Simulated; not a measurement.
# C₂H₃BClF: one molecule under many settings, part 2 of 2

Gaussian basis; the settings change from run to run.

## Step 9: B3LYP/def2-mTZVPP

This run has D3(BJ) with three-body dispersion, high accuracy, the search for lower states set to off.

The input, in.yaml:

```yaml
crystal:
  periodic: [false, false, false]
  atoms:
    - {symbol: B, position_ang: [0.082690, -0.697896, 1.178952]}
    - {symbol: C, position_ang: [0.447149, 0.273844, 0.062011]}
    - {symbol: C, position_ang: [-0.298300, 0.410199, -1.039921]}
    - {symbol: F, position_ang: [-1.399178, -0.266514, -1.266656]}
    - {symbol: Cl, position_ang: [0.041494, 1.472234, -2.330715]}
    - {symbol: H, position_ang: [-0.895667, -1.376794, 1.101221]}
    - {symbol: H, position_ang: [0.786817, -0.777586, 2.141058]}
    - {symbol: H, position_ang: [1.327093, 0.905511, 0.098253]}
basis:
  gaussian: {orbitals: def2-mTZVPP}
hamiltonian: {xc: {name: B3LYP}, dispersion: d3bjatm}
accuracy: high
scf: {lower_state_search: off}
output: {forces: true}
```

Command:

```bash
> dft run in.yaml --threads 2 --pin off --events-out ev --progress --plain --max-ram 4352MiB
```

Standard output:

```text
Functional definition: B3LYP
  name "B3LYP"
  cite "Stephens, Devlin, Chabalowski & Frisch, J. Phys. Chem. 98, 11623 (1994) doi:10.1021/j100096a001"
  cite "Becke, Phys. Rev. A 38, 3098 (1988) doi:10.1103/PhysRevA.38.3098"
  cite "Lee, Yang & Parr, Phys. Rev. B 37, 785 (1988) doi:10.1103/PhysRevB.37.785"
  cite "Vosko, Wilk & Nusair, Can. J. Phys. 58, 1200 (1980) doi:10.1139/p80-159"
  parameter a0 = 0.2
  parameter ax = 0.72
  parameter ac = 0.81
  exchange = (1 - a0 - ax)*slater_x + ax*b88_x + a0*exact_x
  correlation = (1 - ac)*vwn_rpa_c + ac*lyp_c
these checks for a lower state are left out or cut short: stability, starts, cluster_reference, orbital_swaps, neighbouring_geometries, increment
2557 factors; integrals over basis functions are off by at most 6.9e-9 eV
mean field evaluation 1: about -18033.0074 eV, gradient 5.5e1 eV
mean field evaluation 2: about -18023.4109 eV, gradient 7.7e1 eV
mean field evaluation 4: about -18040.0401 eV, gradient 8.1e0 eV
mean field evaluation 8: about -18040.3498 eV, gradient 6.4e-1 eV
mean field evaluation 16: about -18040.3508 eV, gradient 7.2e-5 eV
mean field -18040.35084081 eV, -662.9706652108 hartree, gradient 8.3e-8 eV, S^2 0.000000; 0 other end points of the search recorded, 0 dependent functions left out
the calculation of the forces begins
reference -18040.35088158 eV, -662.9706667091 hartree; 23, 23 occupied and 100, 100 virtual orbitals, 2557 factors
Total energy: -18040.63154380 eV, -662.9809808554 hartree
Atom 0 at     0.082690    -0.697896     1.178952 Å, force    -0.004239    -0.088811     0.138147 eV/Å
Atom 1 at     0.447149     0.273844     0.062011 Å, force     0.054164    -0.011547     0.080661 eV/Å
Atom 2 at    -0.298300     0.410199    -1.039921 Å, force     0.301576    -0.056781     0.448894 eV/Å
Atom 3 at    -1.399178    -0.266514    -1.266656 Å, force    -0.513783    -0.327925    -0.086496 eV/Å
Atom 4 at     0.041494     1.472234    -2.330715 Å, force     0.139608     0.438992    -0.534552 eV/Å
Atom 5 at    -0.895667    -1.376794     1.101221 Å, force     0.090438     0.061274     0.009155 eV/Å
Atom 6 at     0.786817    -0.777586     2.141058 Å, force    -0.062545     0.005664    -0.083563 eV/Å
Atom 7 at     1.327093     0.905511     0.098253 Å, force    -0.005220    -0.020865     0.027754 eV/Å
Dipole moment:     0.129181     0.166611    -0.112538 e Å
Checks for a lower state left out: stability, starts, cluster_reference, orbital_swaps, neighbouring_geometries, increment
```

Wall time 6.5 s (2 threads of Arm Neoverse V2, shared host); peak memory 0.46 GiB.

Largest force 0.706 eV/Å, dipole 1.15 D.

## Step 10: PBE-QIDH/STO-3G

This run has charge +1, multiplicity 2, a grid of angular degree 23, finite nuclei, high accuracy.

Edit in.yaml of step 9 so:

```diff
@@ -12,6 +12,6 @@
 basis:
-  gaussian: {orbitals: def2-mTZVPP}
-hamiltonian: {xc: {name: B3LYP}, dispersion: d3bjatm}
+  gaussian: {orbitals: STO-3G, final_grid: {core_spheres: 8, valence_spheres: 7, degree: 23}, nuclear_model: gaussian}
+total_charge: 1
+magnetization: {spin_polarized: true, initial_magnetization: 1}
+hamiltonian: {xc: {name: PBE-QIDH}}
 accuracy: high
-scf: {lower_state_search: off}
-output: {forces: true}
```

Same command.

Standard output:

```text
Functional definition: PBE-QIDH
  name "PBE-QIDH"
  cite "Brémond, Sancho-García, Pérez-Jiménez & Adamo, J. Chem. Phys. 141, 031101 (2014) doi:10.1063/1.4890314"
  cite "Perdew, Burke & Ernzerhof, Phys. Rev. Lett. 77, 3865 (1996) doi:10.1103/PhysRevLett.77.3865"
  parameter a = 3^(-1/3)
  parameter c = 1/3
  exchange = (1 - a)*pbe_x + a*exact_x
  correlation = (1 - c)*pbe_c + c*(mp2_os + mp2_ss)
637 factors; integrals over basis functions are off by at most 5.3e-8 eV
mean field evaluation 1: about -17796.0224 eV, gradient 2.4e1 eV
mean field evaluation 2: about -17796.0951 eV, gradient 2.4e1 eV
mean field evaluation 4: about -17800.0532 eV, gradient 1.4e0 eV
mean field evaluation 8: about -17800.0773 eV, gradient 1.1e-1 eV
mean field evaluation 16: about -17800.0778 eV, gradient 3.4e-4 eV
mean field -17800.07776200 eV, -654.1407924275 hartree, gradient 1.6e-8 eV, S^2 0.758679; 0 other end points of the search recorded, 0 dependent functions left out
9 core orbitals not correlated: weight in the atoms' cores, before any rotation towards them, 1.000 or more for the frozen orbitals, at most 0.000 for the correlated occupied ones
reference -17800.07776266 eV, -654.1407924517 hartree; 14, 13 occupied and 9, 10 virtual orbitals, 637 factors
second order -5.68627348 eV of doubles, -0.00000000 eV of singles
Total energy: -17801.97318715 eV, -654.2104480171 hartree
```

Wall time 0.7 s (2 threads of Arm Neoverse V2, shared host).

⟨S²⟩ 0.759.

## Step 11: All runs side by side

| level | charge | multiplicity | geometry | functions | energy (eV) | time |
| --- | --- | --- | --- | --- | --- | --- |
| SPW92/def2-TZVPP | 0 | 1 | relaxed | 208 | -17955.029 | 2.6 s |
| B97/def2-mTZVPP | 0 | 1 | relaxed | 123 | -18036.343 | 5.5 s |
| BLYP/6-31++G** | 1 | 2 | relaxed | 117 | -18025.594 | 15 s |
| r2SCANh/STO-3G | 0 | 3 | shaken | 32 | -17819.959 | 1.1 s |
| B97/pcseg-2 | 0 | 1 | scaled | 196 | -18029.036 | 6.5 s |
| B2GP-PLYP/STO-3G | 0 | 1 | relaxed | 32 | -17843.945 | 1.4 s |
| r2SCAN0/cc-pVTZ-DK | 0 | 1 | scaled | 196 | -18076.909 | 7 s |
| B3LYP/def2-mTZVPP | 0 | 1 | relaxed | 123 | -18040.632 | 6.5 s |
| PBE-QIDH/STO-3G | 1 | 2 | relaxed | 32 | -17801.973 | 0.7 s |

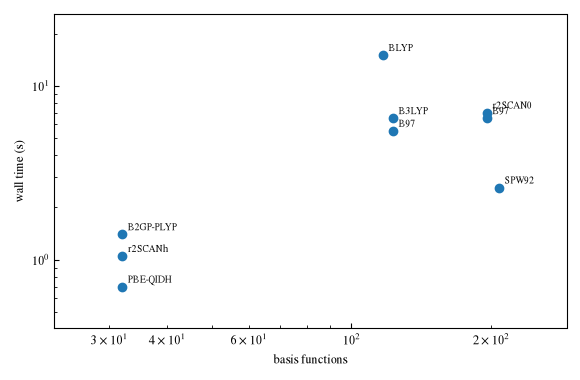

Wall time against the number of basis functions (shared host).

## Step 12: Summary of results

The summary covers parts 1 to 2.

| quantity | value |
| --- | --- |
| runs | 9 |
| quickest | PBE-QIDH/STO-3G, 0.7 s |
| slowest | BLYP/6-31++G**, 15 s |
| spread of total energies, same state and geometry | 196.7 eV |
| dipole, same state and geometry | 0.15 to 1.37 D |

What this shows: BLYP/6-31++G** took 21 times as long as PBE-QIDH/STO-3G. The jobs differ in tasks and options as well as level. Total energies at one charge and spin differ by 197 eV between levels, so only differences within one level mean anything. Some of these runs are scalar-relativistic and others not, which shifts the totals of all-electron atoms past neon by eV; core potentials, where a basis has them, take the core out of the total altogether. At the PBE0-D4/def2-TZVP geometry and in the same state, runs without warnings or point charges leave forces up to 3.89 eV/Å (B2GP-PLYP/STO-3G).
